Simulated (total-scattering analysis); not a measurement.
# Simulated diffraction from aqueous NaI, 0.9 mol/kg

910 atoms of aqueous NaI, 0.9 mol/kg at 300 K were simulated by classical molecular dynamics, Joung-Cheatham ions (J. Phys. Chem. B 112, 9020 (2008)); SPC/E water (Berendsen, Grigera and Straatsma, J. Phys. Chem. 91, 6269 (1987)). The density is 1.09 g/cm³. All curves are averages over 12.5 ps.

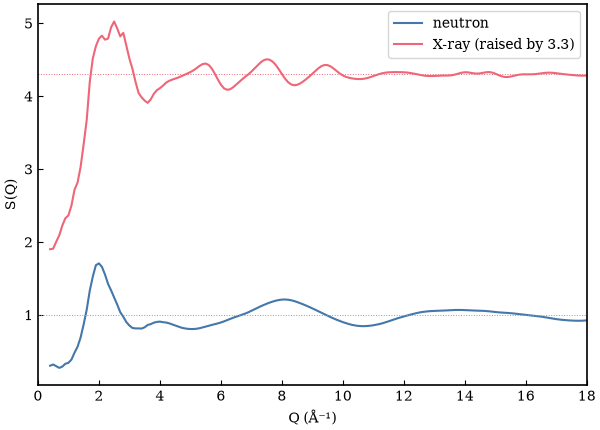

The X-ray curve is highest at Q = 2.50 Å⁻¹ (S ≈ 1.7), the neutron curve at 1.97 Å⁻¹ (S ≈ 1.7). The two differ because they weigh the pairs of atoms differently: O–O counts for 52 % with X-rays (at Q = 0, by the numbers of electrons) and 9 % with neutrons, H–H for 3 % and 48 %. For neutrons all hydrogen is taken as deuterium. A peak at 2.50 Å⁻¹, the first clear one of the X-ray curve, means a repeat length of 2π/2.50 = 2.51 Å. S(Q) may fall below zero in this (Faber–Ziman) form, because a smooth part from the difference between the atoms, ⟨f²⟩ − ⟨f⟩², is taken off first.

The run (LAMMPS, dynamics of 21800 steps in all, NaH120IO60, 910 atoms) took 76 s on 1 thread of Arm Neoverse V2, shared host.
